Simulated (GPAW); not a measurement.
# How MnAs absorbs and reflects light

Aim: the dielectric function of MnAs, and the optical constants that follow from it. The cell comes from an older database entry, whose edges can differ from later determinations, mostly by under a per cent.

Main program and level: GPAW 26.7.0; DFT, LDA, plane-wave PAW (GPAW data sets), scalar-relativistic, RPA, optical limit.

The database entry behind the starting cell differs from later determinations by our own check (0.1 to 0.3 % short, probably kX units), so it need not match the best structure at ambient conditions.

### Step 1. Starting point

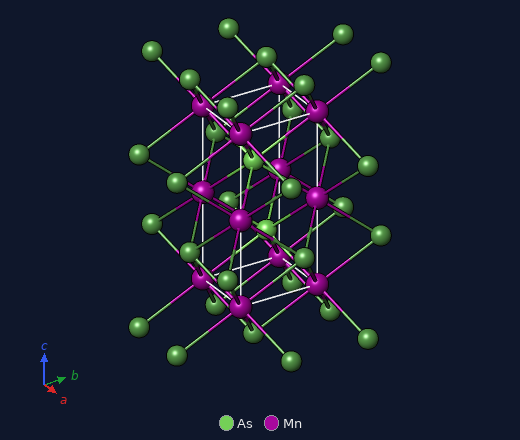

The cell as given, slightly off an axis (arsenic green, manganese purple). Some periodic images of atoms are drawn too.

As a file:

```
As Mn
1.0
     3.71000    0.00000    0.00000
    -1.85500    3.21295    0.00000
     0.00000    0.00000    5.69100
As Mn
2 2
Direct
  0.66667 0.33333 0.75000
  0.33333 0.66667 0.25000
  0.00000 0.00000 0.50000
  0.00000 0.00000 0.00000
```

### Step 2. Ground state

The self-consistent density comes first; it also tells whether there is a gap, which decides the occupations and the need for a Drude term.

This step: DFT, LDA, plane-wave PAW (GPAW data sets), scalar-relativistic, ground state (GPAW 26.7.0).

gs.py

```python
from ase import Atoms
from ase.dft.bandgap import bandgap
from gpaw import GPAW, PW, FermiDirac

atoms = Atoms(['As', 'As', 'Mn', 'Mn'],
              cell=[[3.709999999977, 0.000000000000, 0.000000000000],
                    [-1.854999999988, 3.212954248020, 0.000000000000],
                    [0.000000000000, 0.000000000000, 5.691000000000]],
              scaled_positions=[[0.666666666667, 0.333333333333, 0.750000000000],
                                [0.333333333333, 0.666666666667, 0.250000000000],
                                [0.000000000000, 0.000000000000, 0.500000000000],
                                [0.000000000000, 0.000000000000, 0.000000000000]],
              pbc=[True, True, True])
atoms.set_initial_magnetic_moments([0.0, 0.0, 4.0, 4.0])
atoms.calc = GPAW(mode=PW(500), xc='LDA', kpts={'size': (9, 9, 4), 'gamma': True},
                  occupations=FermiDirac(0.05), maxiter=150, txt='gs.txt')
print('energy (eV)', atoms.get_potential_energy())
print('Fermi level (eV)', atoms.calc.get_fermi_level())
print('valence electrons', atoms.calc.get_number_of_electrons())
print('gap (eV)', bandgap(atoms.calc, output=None)[0])
print('direct gap (eV)', bandgap(atoms.calc, direct=True, output=None)[0])
print('moments', atoms.get_magnetic_moments().round(3).tolist())
atoms.calc.write('gs.gpw')
```

The run is started by

```
$ OMP_NUM_THREADS=1 python gs.py
```

Numbers of over 12 decimals in the logs are rounded to 6 here.

Output:

```text
__  _  _
 | _ |_)|_||  |
 |__||  | ||/\| - 26.7.0

Versions:
  Python: 3.12.14
  ASE:    3.29.0
  Numpy:  2.5.5
  Scipy:  1.18.1
  Libxc:  7.0.0

Input parameters:
  mode=PW(ecut=500.0),
  kpts=MonkhorstPack(size=(9, 9, 4), gamma=True),
  maxiter=150,
  occupations=Occupations(name='fermi-dirac', width=0.05, fixmagmom=False),
  xc=XC(name='LDA')

Diagonalizing LCAO Hamiltonian
Converting LCAO to pw mode

            As

       Mns

       Mn

Atoms  # Å, Bohr magnetons
|   | symbol |         x |        y |        z |    initial magnetic moments |
| 0 |     As |  1.855000 | 1.070985 | 4.268250 | ( 0.0000,  0.0000,  0.0000) |
| 1 |     As | -0.000000 | 2.141969 | 1.422750 | ( 0.0000,  0.0000,  0.0000) |
| 2 |     Mn |  0.000000 | 0.000000 | 2.845500 | ( 0.0000,  0.0000,  4.0000) |
| 3 |     Mn |  0.000000 | 0.000000 | 0.000000 | ( 0.0000,  0.0000,  4.0000) |

Unit cell  # Å
| periodic |         x |        y |        z |  lengths |     angles |
|      yes |  3.710000 | 0.000000 | 0.000000 | 3.710000 |  90.000000 |
|      yes | -1.855000 | 3.212954 | 0.000000 | 3.710000 |  90.000000 |
|      yes |  0.000000 | 0.000000 | 5.691000 | 5.691000 | 120.000000 |

Number of symmetries: 12
Symmetry operations  # r_c * U_cc + t_c -> r_c
|    | kind |            matrix            |
|  0 |  σ   |  1, 1, 0,  0,-1, 0,  0, 0, 1 |
|  1 |  S6  |  1, 1, 0, -1, 0, 0,  0, 0,-1 |
|  2 |  E   |  1, 0, 0,  0, 1, 0,  0, 0, 1 |
|  3 |  C2  |  1, 0, 0, -1,-1, 0,  0, 0,-1 |
|  4 |  C2  |  0, 1, 0,  1, 0, 0,  0, 0,-1 |
|  5 |  C3  |  0, 1, 0, -1,-1, 0,  0, 0, 1 |
|  6 |  S6  |  0,-1, 0,  1, 1, 0,  0, 0,-1 |
|  7 |  σ   |  0,-1, 0, -1, 0, 0,  0, 0, 1 |
|  8 |  σ   | -1, 0, 0,  1, 1, 0,  0, 0, 1 |
|  9 |  i   | -1, 0, 0,  0,-1, 0,  0, 0,-1 |
| 10 |  C3  | -1,-1, 0,  1, 0, 0,  0, 0, 1 |
| 11 |  C2  | -1,-1, 0,  0, 1, 0,  0, 0,-1 |

BZ-sampling:
  Number of BZ points: 324
  Number of IBZ points: 43

  Monkhorst-Pack size: [9, 9, 4]
  Monkhorst-Pack shift: [0.0, 0.0, 0.125]

K-points  # in reciprocal-cell coordinates
|     |                                coordinates |     weight |
|   0 | (  0.00000000,   0.00000000,   0.00000000) | 0.00308642 |
|   1 | (  0.00000000,   0.00000000,   0.25000000) | 0.00617284 |
|   2 | (  0.00000000,   0.00000000,   0.50000000) | 0.00308642 |
|   3 | (  0.11111111,   0.00000000,  -0.25000000) | 0.01851852 |
|   4 | (  0.11111111,   0.00000000,   0.00000000) | 0.01851852 |
|   5 | (  0.11111111,   0.00000000,   0.25000000) | 0.01851852 |
|   6 | (  0.11111111,   0.00000000,   0.50000000) | 0.01851852 |
|   7 | (  0.22222222,  -0.11111111,   0.00000000) | 0.01851852 |
|   8 | (  0.22222222,  -0.11111111,   0.25000000) | 0.03703704 |
|   9 | (  0.22222222,  -0.11111111,   0.50000000) | 0.01851852 |
| ... |                                            |            |
|  42 | (  0.44444444,   0.44444444,   0.50000000) | 0.01851852 |

Plane wave coefficients: 1742
Cutoff: 500.0 eV

Spin-components: 2 (collinear spins)
Bands:           33
Projectors:      22
Spin-degeneracy: 1
Datatype:        complex128

Parallelization:
  kpt:    1
  domain: 1
  band:   1

Density:
  Valence electrons: 40.0
  Components: 2
  Grid points: [20 20 30]
  Charge: 0.0  # |e|

Potential:
  Grid points: [20 20 30]

species:
  As:
    name:    Arsenic
    id:
    Z:       33.0
    valence: 5
    core:    28
    charge:  0.0  # [|e|]
    compensation charges:
      type: gauss
      rc: 0.33  # [Å]
      lmax: 2
    cutoffs:
      filter: 1.87  # [Å]
      core: 2.96  # [Å]
    projectors
    | kind |    occ | energy [eV] | rcut [Å] |
    |   4s |  2.000 |     -14.691 |    1.058 |
    |   4p |  3.000 |      -5.342 |    1.058 |
    |    s |        |      12.520 |    1.058 |
    |    p |        |      21.869 |    1.058 |
    |    d |        |       0.000 |    1.058 |

    Using partial waves for As as LCAO basis

  Mn:
    name:    Manganese
    id:
    Z:       25.0
    valence: 15
    core:    10
    charge:  0.0  # [|e|]
    compensation charges:
      type: gauss
      rc: 0.38  # [Å]
      lmax: 2
    cutoffs:
      filter: 2.14  # [Å]
      core: 0.86  # [Å]
    projectors
    | kind |    occ | energy [eV] | rcut [Å] |
    |   3s |  2.000 |     -85.387 |    1.275 |
    |   4s |  2.000 |      -5.282 |    1.275 |
    |   3p |  6.000 |     -54.493 |    1.281 |
    |   4p |  0.000 |      -1.471 |    1.281 |
    |   3d |  5.000 |      -7.009 |    1.138 |
    |    d |        |      20.203 |    1.138 |

    Using partial waves for Mn as LCAO basis

Reference energy: -185750.759596  # eV

eigensolver:
  PPCG
  Converge bands: occupied
  niter=2

density mixing:
  MSR1-Mixer
  Pratt-step length: 0.05
  Maximum mixing coefficient: 0.75
  Old densities: 10
  SVD Regularization: 0.005
  Good broyden scale: 1.0
  Trust region scale: 1.0
  Backstep threshold: 4.0
  History deletion threshold: 6.0
  Fourier metric: weight=20.0, sigma=0.015

occupation numbers:
  Fermi-Dirac:
    width: 0.0500  # eV

poisson solver:
  ecut: 4000.0  # eV

xc functional:
  name: None

convergence criteria:
- Maximum [total energy] change in last 3 cyles: 0.0005 eV / valence electron
- Maximum integral of absolute [dens]ity change: 0.0001 electrons / valence electron
- Maximum integral of absolute [eigenst]ate change: 4e-08 eV^2 / valence electron
maximum number of iterations: 150

SCF iterations
|iter     |      energy | eigst |  dens |  magmom |
|iter:   1||  -32.617631 | +0.22 |       |  +8.0101|
|iter:   2||  -32.497329 | -1.99 | -1.04 |  +7.9230|
|iter:   3||  -32.448812 | -2.43 | -1.10 |  +7.3396|
|iter:   4||  -32.518178 | -2.65 | -1.33 |  +6.5059|
|iter:   5||  -32.532310 | -3.58 | -1.84 |  +6.1545|
|iter:   6||  -32.587528 | -3.31 | -2.22 |  +5.9484|
|iter:   7||  -32.537459 | -3.33 | -1.72 |  +5.9225|
|iter:   8||  -32.537854 | -4.48 | -2.33 |  +5.8304|
|iter:   9||  -32.537697c| -5.32 | -2.64 |  +5.8317|
|iter:  10||  -32.537709c| -6.68 | -3.40 |  +5.8277|
|iter:  11||  -32.537708c| -7.77c| -3.92 |  +5.8287|
|iter:  12||  -32.537707c| -7.54c| -4.51c|  +5.8292|

Converged in 12 steps
SCF loop duration: 81.350 s (6.779 s/step)
Energy contributions relative to reference atoms: (reference = -185750.759596)

Energy contributions:
  Kinetic:          14.682031
  Coulomb:         -13.333292
  Zero:              0.312408
  External:          0.000000
  Xc:              -34.185280
  Entropy:          -0.027150
  Spinorbit:         0.000000
  ----------------------------
  Free energy:     -32.551283
  Extrapolated:    -32.537707

dipole moment: (-8.341666, -14.448190, -12.795803)  # |e|*Ang

Total magnetic moment: (0.000000, 0.000000, 5.829182)

Local magnetic moments
|        x |        y |         z |
| 0.000000 | 0.000000 | -0.087840 |  # As   0
| 0.000000 | 0.000000 | -0.087840 |  # As   1
| 0.000000 | 0.000000 |  2.889370 |  # Mn   2
| 0.000000 | 0.000000 |  2.889368 |  # Mn   3

Fermi level: 7.424
Eigenvalues  # (at kpt = [0.000, 0.000, 0.000])
| band index |      eig [eV] | occ [0-1] |      eig [eV] | occ [0-1] |
|          0 |       -72.586 |     1.000 |       -69.502 |     1.000 |
|        ... |               |           |               |           |
|         12 |         3.421 |     1.000 |         4.649 |     1.000 |
|         13 |         4.237 |     1.000 |         6.276 |     1.000 |
|         14 |         4.820 |     1.000 |         7.141 |     0.997 |
|         15 |         4.821 |     1.000 |         7.141 |     0.997 |
|         16 |         5.017 |     1.000 |         7.368 |     0.753 |
|         17 |         5.017 |     1.000 |         7.368 |     0.753 |
|         18 |         5.918 |     1.000 |         8.061 |     0.000 |
|         19 |         5.919 |     1.000 |         8.061 |     0.000 |
|         20 |         7.298 |     0.925 |         8.556 |     0.000 |
|         21 |         8.004 |     0.000 |         8.557 |     0.000 |
|         22 |         8.004 |     0.000 |         8.886 |     0.000 |
|         23 |         8.903 |     0.000 |         9.922 |     0.000 |
|         24 |        10.471 |     0.000 |        11.462 |     0.000 |
|         25 |        10.472 |     0.000 |        11.842 |     0.000 |
|         26 |        11.283 |     0.000 |        11.842 |     0.000 |
|        ... |               |           |               |           |
|         32 |        17.965 |     0.000 |        18.825 |     0.000 |

No gap
No difference between direct/indirect transitions

--- standard output ---
energy (eV) -32.537707
Fermi level (eV) 7.424064
valence electrons 40.0
gap (eV) 0.0
direct gap (eV) 0.0
moments [-0.088, -0.088, 2.889, 2.889]
```

The job ended after 87 s (1 thread of Arm Neoverse V2, shared host; peak memory 0.24 GiB).

Read-outs, printed or worked out from the files:

| Quantity | Value |
| --- | --- |
| energy | -32.54 eV |
| Fermi energy | 7.424 eV |
| electrons | 40 |
| site moments | -0.088, -0.088, 2.889, 2.889 μB |

There are states at the Fermi level within the smearing, so the occupations stay smeared and the carriers get a Drude term.

### Step 3. Bands for the response

At the fixed density, many empty bands are solved on the mesh of the response, since the spectrum sums over them.

This step: DFT, LDA, plane-wave PAW (GPAW data sets), scalar-relativistic, bands at fixed density (GPAW 26.7.0).

nscf.py

```python
from ase.dft.bandgap import bandgap
from gpaw import GPAW, FermiDirac

calc = GPAW('gs.gpw').fixed_density(kpts={'size': (12, 12, 12), 'gamma': True}, nbands=60, convergence={'bands': 54},
                                    occupations=FermiDirac(0.05), txt='nscf.txt')
print('gap (eV)', bandgap(calc, output=None)[0])
print('direct gap (eV)', bandgap(calc, direct=True, output=None)[0])
print('top band over the Fermi level (eV)', min(calc.get_eigenvalues(kpt=k)[53] for k in range(len(calc.get_ibz_k_points()))) - calc.get_fermi_level())
calc.write('full.gpw', mode='all')
```

The run is started by

```
$ OMP_NUM_THREADS=1 python nscf.py
```

Output:

```text
Diagonalizing LCAO Hamiltonian
Converting LCAO to pw mode
convergence criteria:
- Maximum integral of absolute [eigenst]ate change: 4e-08 eV^2 / valence electron
maximum number of iterations: 150

SCF iterations
|iter     |      energy | eigst |  dens |  magmom |
|iter:   1||             | +3.12 |       |  +5.8292|
|iter:   2||             | +1.91 |       |  +5.8292|
|iter:   3||             | +0.66 |       |  +5.8292|
|iter:   4||             | -0.59 |       |  +5.8292|
|iter:   5||             | -1.52 |       |  +5.8292|
|iter:   6||             | -2.50 |       |  +5.8292|
|iter:   7||             | -3.31 |       |  +5.8292|
|iter:   8||             | -3.97 |       |  +5.8292|
|iter:   9||             | -4.41 |       |  +5.8292|
|iter:  10||             | -4.78 |       |  +5.8292|
|iter:  11||             | -5.23 |       |  +5.8292|
|iter:  12||             | -5.56 |       |  +5.8292|
|iter:  13||             | -5.79 |       |  +5.8292|
|iter:  14||             | -6.01 |       |  +5.8292|
|iter:  15||             | -6.18 |       |  +5.8292|
|iter:  16||             | -6.41 |       |  +5.8292|
|iter:  17||             | -6.60 |       |  +5.8292|
|iter:  18||             | -6.82 |       |  +5.8292|
|iter:  19||             | -7.06 |       |  +5.8292|
|iter:  20||             | -7.19 |       |  +5.8292|
|iter:  21||             | -7.37 |       |  +5.8292|
|iter:  22||             | -7.60c|       |  +5.8292|
SCF steps: 22
  __  _  _
 | _ |_)|_||  |
 |__||  | ||/\| - 26.7.0

Versions:
  Python: 3.12.14
  ASE:    3.29.0
  Numpy:  2.5.5
  Scipy:  1.18.1
  Libxc:  7.0.0

Input parameters:
  mode=PW(ecut=500.0),
  convergence={'bands': 54},
  gpts=array([20, 20, 30]),
  kpts=MonkhorstPack(size=(12, 12, 12), gamma=True),
  maxiter=150,
  nbands=60,
  occupations=Occupations(name='fermi-dirac', width=0.05, fixmagmom=False),
  parallel={},
  xc=XC(name='LDA')

--- standard output ---
gap (eV) 0.0
direct gap (eV) 0.0
top band over the Fermi level (eV) 25.243946
```

It took 15 min on 1 thread; peak memory 0.9 GiB.

(Continued in part 2 of 2.)

[Machine, clock and banner lines and Python warnings are left out of the logs.]

[Logs are printed without paths, hosts, clocks, repeated set-up lines and the standing remarks that a program may print on its own settings, such as how far it seeks lower states.]

[Hosts, paths, dates, database ids (printed as entryN), source tags and the programs' standing remarks are cut or masked in the printed files.]
